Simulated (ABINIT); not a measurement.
# Geometry relaxation of SiO2 (part 1 of 4)

- system: SiO2 (P6₂22, 9 atoms in the cell)
- method: Kohn-Sham DFT of a periodic cell, LDA, JTH PAW LDA v2.0, no spin polarisation (ABINIT 10.8.3)

The structure derives from a Materials Project entry.

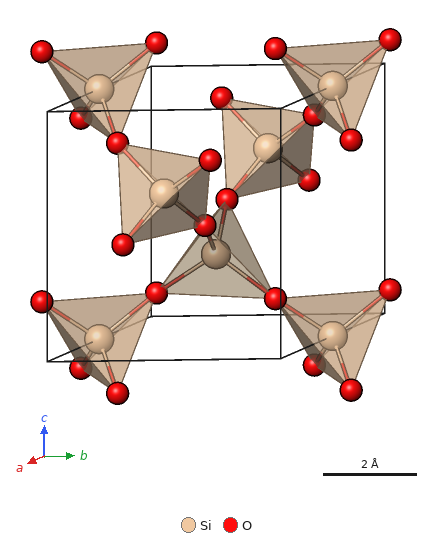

Fig. 1: The input geometry (polyhedral view of the cell of the calculation, seen at an oblique angle; polyhedra are completed across the faces of the cell). An atom can appear more than once, as a periodic image.

**The input**
```
# Pseudopotentials
pp_dirpath "./"
pseudos "Si.LDA_PW-JTH.xml, O.LDA_PW-JTH.xml"

# Structure
acell 3*1.0 Angstrom
rprim
     5.0610887587     0.0000000000     0.0000000000
    -2.5305443793     4.3830314358     0.0000000000
     0.0000000000     0.0000000000     5.5405014100
ntypat 2
znucl 14 8
natom 9
typat 1 1 1 2 2 2 2 2 2
xred
     0.5000000000     0.0000000000     0.0000000000
     0.5000000000     0.5000000000     0.3333333333
     0.0000000000     0.5000000000     0.6666666667
     0.4172565700     0.2086282850     0.1666666667
     0.7913717150     0.2086282850     0.8333333333
     0.2086282850     0.4172565700     0.5000000000
     0.5827434300     0.7913717150     0.1666666667
     0.2086282850     0.7913717150     0.8333333333
     0.7913717150     0.5827434300     0.5000000000
chkprim 0
chksymtnons 0
tolsym 1.0e-6

# Plane-wave basis
ecut 23.0
pawecutdg 45.0
pawovlp -1

# k points
kptopt 1
ngkpt 4 4 4
nshiftk 1
shiftk 0.0 0.0 0.0

# Exchange and correlation
ixc 7

# Bands and occupations
nband 30
occopt 3
tsmear 0.00183747

# SCF cycle
nstep 100
tolvrs 1.0e-9

# Output
iomode 3
prtwf 0
prtden 0
prteig 0
prtebands 0
enunit 1
prtvol 2

# Relaxation
ionmov 22
ntime 60
tolmxf 0.0005
optcell 2
dilatmx 1.08
ecutsm 0.5
```

Run as:
```bash
abinit run.abi > log 2>&1
```

**Log**
```
.Version 10.8.3 of ABINIT
 Symmetries : space group P6_2 2 2 (#180); Bravais hP (primitive hexag.)
================================================================================
 Values of the parameters that define the memory need of the present run
     intxc =       0    ionmov =      22      iscf =      17    lmnmax =       8
     lnmax =       4     mgfft =      50  mpssoang =       2    mqgrid =    3415
     natom =       9  nloc_mem =       2    nspden =       1   nspinor =       1
    nsppol =       1      nsym =      12    n1xccc =       1    ntypat =       2
    occopt =       3   xclevel =       1
       mpw =        5526          nfft =      115200          nkpt =          12
 PAW method is used; the additional fine FFT grid is defined by:
   mgfftf=        72    nfftf =    294912
================================================================================
================================================================================

--------------------------------------------------------------------------------
------------- Echo of variables that govern the present computation ------------
--------------------------------------------------------------------------------
 -outvars: echo values of preprocessed input variables --------
            acell      1.8897261259E+00  1.8897261259E+00  1.8897261259E+00 Bohr
              amu      2.80855000E+01  1.59994000E+01
          chkprim           0
      chksymtnons           0
          dilatmx      1.08000000E+00
             ecut      2.30000000E+01 Hartree
           ecutsm      5.00000000E-01 Hartree
           enunit           1
           ionmov          22
              ixc           7
         kptrlatt        4    0    0      0    4    0      0    0    4
          kptrlen      3.82562866E+01
            natom           9
            nband          30
            ngfft          48      48      50
          ngfftdg          64      64      72
             nkpt          12
            nstep         100
             nsym          12
            ntime          60
           ntypat           2
           occopt           3
          optcell           2
        pawecutdg      4.50000000E+01 Hartree
          pawovlp     -1.0000000000E+00
           prtden           0
        prtebands           0
           prteig           0
           prtvol           2
            prtwf           0
            rprim      5.0610887587E+00  0.0000000000E+00  0.0000000000E+00
                      -2.5305443793E+00  4.3830314358E+00  0.0000000000E+00
                       0.0000000000E+00  0.0000000000E+00  5.5405014100E+00
          spgroup         180
           tolmxf      5.00000000E-04
           tolsym      1.00000000E-06
           tolvrs      1.00000000E-09
           tsmear      1.83747000E-03 Hartree
            typat      1  1  1  2  2  2  2  2  2
           useylm           1
           xangst      2.5305443793E+00 -8.1102373628E-17  1.0251987056E-16
                       1.2652721897E+00  2.1915157179E+00  1.8468338033E+00
                      -1.2652721897E+00  2.1915157179E+00  3.6936676067E+00
                       1.5838294020E+00  9.1442433155E-01  9.2341690167E-01
                       3.4772593568E+00  9.1442433155E-01  4.6170845083E+00
                       2.0862843200E-11  1.8288486631E+00  2.7702507050E+00
                       9.4671497745E-01  3.4686071042E+00  9.2341690167E-01
                      -9.4671497737E-01  3.4686071042E+00  4.6170845083E+00
                       2.5305443794E+00  2.5541827727E+00  2.7702507050E+00
            xcart      4.7820358264E+00 -1.5326127432E-16  1.9373447781E-16
                       2.3910179133E+00  4.1413645075E+00  3.4900100884E+00
                      -2.3910179132E+00  4.1413645075E+00  6.9800201767E+00
                       2.9930037998E+00  1.7280115495E+00  1.7450050442E+00
                       6.5710678530E+00  1.7280115495E+00  8.7250252209E+00
                       3.9425059855E-11  3.4560230990E+00  5.2350151326E+00
                       1.7890320267E+00  6.5547174654E+00  1.7450050442E+00
                      -1.7890320265E+00  6.5547174654E+00  8.7250252209E+00
                       4.7820358265E+00  4.8267059159E+00  5.2350151326E+00
             xred      5.0000000000E-01 -1.8503717077E-17  1.8503717077E-17
                       5.0000000000E-01  5.0000000000E-01  3.3333333333E-01
                       9.1486970776E-18  5.0000000000E-01  6.6666666667E-01
                       4.1725657000E-01  2.0862828500E-01  1.6666666667E-01
                       7.9137171500E-01  2.0862828500E-01  8.3333333333E-01
                       2.0862828500E-01  4.1725657000E-01  5.0000000000E-01
                       5.8274343000E-01  7.9137171500E-01  1.6666666667E-01
                       2.0862828500E-01  7.9137171500E-01  8.3333333333E-01
                       7.9137171500E-01  5.8274343000E-01  5.0000000000E-01
            znucl       14.00000    8.00000

================================================================================

 chkinp: Checking input parameters for consistency.

================================================================================
== DATASET  1 ==================================================================

--- !DatasetInfo
iteration_state: {dtset: 1, }
dimensions: {natom: 9, nkpt: 12, mband: 30, nsppol: 1, nspinor: 1, nspden: 1, mpw: 5526, }
cutoff_energies: {ecut:  23.0, pawecutdg:  45.0, }
electrons: {nelect:   4.80000000E+01, charge:   0.00000000E+00, occopt:   3.00000000E+00, tsmear:   1.83747000E-03, }
meta: {optdriver: 0, ionmov: 22, optcell: 2, iscf: 17, paral_kgb: 0, }
...

 Exchange-correlation functional for the present dataset will be:
  LDA: Perdew-Wang 92 LSD fit to Ceperley-Alder data - ixc=7
  J.P.Perdew and Y.Wang, PRB 45, 13244 (1992)

 Real(R)+Recip(G) space primitive vectors, cartesian coordinates (Bohr,Bohr^-1):
 R(1)=  9.5640717  0.0000000  0.0000000  G(1)=  0.1045580  0.0603666  0.0000000
 R(2)= -4.7820358  8.2827290  0.0000000  G(2)=  0.0000000  0.1207332  0.0000000
 R(3)=  0.0000000  0.0000000 10.4700303  G(3)=  0.0000000  0.0000000  0.0955107
 Unit cell volume ucvol=  8.2940034E+02 bohr^3
 Angles (23,13,12)=  9.00000000E+01  9.00000000E+01  1.20000000E+02 degrees

 Coarse grid specifications (used for wave-functions):

 getcut: wavevector=  0.0000  0.0000  0.0000  ngfft=  48  48  50
         ecut(hartree)=     26.827   => boxcut(ratio)=   2.04819

 Fine grid specifications (used for densities):

 getcut: wavevector=  0.0000  0.0000  0.0000  ngfft=  64  64  72
         ecut(hartree)=     52.488   => boxcut(ratio)=   2.05183

--- Pseudopotential description ------------------------------------------------
- pspini: atom type   1  psp file is ./Si.LDA_PW-JTH.xml
 Pseudopotential format is: paw10
 basis_size (lnmax)=  4 (lmn_size=  8), orbitals=   0   0   1   1
 Spheres core radius: rc_sph= 1.90944987
 Shapefunction is BESSEL type: shapef(r,l)=aa(1,l)*jl(q(1,l)*r)+aa(2,l)*jl(q(2,l)*r)
 Radius for shape functions =  1.60149249
 Compensation charge density is not taken into account in XC energy/potential

- pspini: atom type   2  psp file is ./O.LDA_PW-JTH.xml
 Pseudopotential format is: paw10
 basis_size (lnmax)=  4 (lmn_size=  8), orbitals=   0   0   1   1
 Spheres core radius: rc_sph= 1.41465230
 Shapefunction is SIN type: shapef(r)=[sin(pi*r/rshp)/(pi*r/rshp)]**2
 Radius for shape functions =  1.20231231
 Compensation charge density is not taken into account in XC energy/potential

   1.87334636E+03                                ecore*ucvol(ha*bohr**3)
--------------------------------------------------------------------------------

================================================================================

=== [ionmov=22] Limited-memory Broyden-Fletcher-Goldfarb-Shanno method
================================================================================

--- Iteration: ( 1/60) Internal Cycle: (1/1)
--------------------------------------------------------------------------------

---SELF-CONSISTENT-FIELD CONVERGENCE--------------------------------------------

--- !BeginCycle
iteration_state: {dtset: 1, itime: 1, icycle: 1, }
solver: {iscf: 17, nstep: 100, nline: 4, wfoptalg: 10, }
tolerances: {tolvrs: 1.00E-09, }
...

     iter   Etot(hartree)      deltaE(h)  residm     nres2
 ETOT  1  -109.71437478200    -1.097E+02 6.794E-02 1.726E+02
 ETOT  2  -109.48317883050     2.312E-01 9.416E-03 6.040E+01
 ETOT  3  -109.42602188721     5.716E-02 6.163E-03 3.435E+00
 ETOT  4  -109.42363948211     2.382E-03 1.286E-03 6.289E-02
 ETOT  5  -109.42391511379    -2.756E-04 2.490E-04 1.152E-02
 ETOT  6  -109.42396749120    -5.238E-05 1.662E-04 1.410E-03
 ETOT  7  -109.42398500089    -1.751E-05 7.094E-05 1.719E-04
 ETOT  8  -109.42398765743    -2.657E-06 8.517E-05 9.142E-06
 ETOT  9  -109.42398822758    -5.701E-07 3.362E-05 8.010E-07
 ETOT 10  -109.42398839754    -1.700E-07 3.882E-05 3.426E-07
 ETOT 11  -109.42398844970    -5.217E-08 1.485E-05 7.878E-08
 ETOT 12  -109.42398846566    -1.595E-08 1.683E-05 1.381E-08
 ETOT 13  -109.42398847098    -5.320E-09 6.362E-06 8.583E-10

 At SCF step   13       nres2   =  8.58E-10 < tolvrs=  1.00E-09 =>converged.

 Cartesian components of stress tensor (hartree/bohr^3)
  sigma(1 1)=  9.52009798E-05  sigma(3 2)=  0.00000000E+00
  sigma(2 2)=  9.52009799E-05  sigma(3 1)=  0.00000000E+00
  sigma(3 3)=  9.21352945E-05  sigma(2 1)= -3.21512723E-14

--- !ResultsGS
iteration_state: {dtset: 1, itime: 1, icycle: 1, }
comment   : Summary of ground state results
lattice_vectors:
- [  9.5640717,   0.0000000,   0.0000000, ]
- [ -4.7820358,   8.2827290,   0.0000000, ]
- [  0.0000000,   0.0000000,  10.4700303, ]
lattice_lengths: [   9.56407,    9.56407,   10.47003, ]
lattice_angles: [ 90.000,  90.000, 120.000, ] # degrees, (23, 13, 12)
lattice_volume:   8.2940034E+02
convergence: {deltae: -5.320E-09, res2:  8.583E-10, residm:  6.362E-06, diffor: null, }
etotal    :  -1.09423988E+02
entropy   :   0.00000000E+00
fermie    :   1.42904222E-01
cartesian_stress_tensor: # hartree/bohr^3
- [  9.52009798E-05,  -3.21512723E-14,   0.00000000E+00, ]
- [ -3.21512723E-14,   9.52009799E-05,   0.00000000E+00, ]
- [  0.00000000E+00,   0.00000000E+00,   9.21352945E-05, ]
pressure_GPa:  -2.7708E+00
xred      :
- [  5.0000E-01,  -1.8504E-17,   1.8504E-17, Si]
- [  5.0000E-01,   5.0000E-01,   3.3333E-01, Si]
- [  9.1487E-18,   5.0000E-01,   6.6667E-01, Si]
- [  4.1726E-01,   2.0863E-01,   1.6667E-01,  O]
- [  7.9137E-01,   2.0863E-01,   8.3333E-01,  O]
- [  2.0863E-01,   4.1726E-01,   5.0000E-01,  O]
- [  5.8274E-01,   7.9137E-01,   1.6667E-01,  O]
- [  2.0863E-01,   7.9137E-01,   8.3333E-01,  O]
- [  7.9137E-01,   5.8274E-01,   5.0000E-01,  O]
cartesian_forces: # hartree/bohr
- [  4.81867632E-20,   7.22801448E-20,  -1.71450967E-29, ]
- [  4.81867632E-20,   7.22801448E-20,  -1.71450967E-29, ]
- [  4.81867632E-20,   7.22801448E-20,   1.88596064E-28, ]
- [  1.54164780E-03,   8.90070773E-04,  -6.85803869E-29, ]
- [ -1.54164780E-03,   8.90070773E-04,  -1.71450967E-29, ]
- [  4.81867632E-20,   1.78014155E-03,  -1.71450967E-29, ]
- [ -1.54164780E-03,  -8.90070773E-04,  -1.71450967E-29, ]
- [  1.54164780E-03,  -8.90070773E-04,  -1.71450967E-29, ]
- [  4.81867632E-20,  -1.78014155E-03,  -1.71450967E-29, ]
force_length_stats: {min:   8.68699228E-20, max:   1.78014155E-03, mean:   1.18676103E-03, }
...

 Integrated electronic density in atomic spheres:
 ------------------------------------------------
 Atom  Sphere_radius  Integrated_density
    1        1.90945          2.01792851
    2        1.90945          2.01792851
    3        1.90945          2.01792851
    4        1.41465          4.71451190
    5        1.41465          4.71451190
    6        1.41465          4.71451190
    7        1.41465          4.71451190
    8        1.41465          4.71451190
    9        1.41465          4.71451190

---OUTPUT-----------------------------------------------------------------------
```

A run of the LDA cell relaxation behind this (9 atoms in its input) took 2 min (wall time) on one thread of AMD EPYC 9R45 (Zen 5). The host was shared with other jobs.
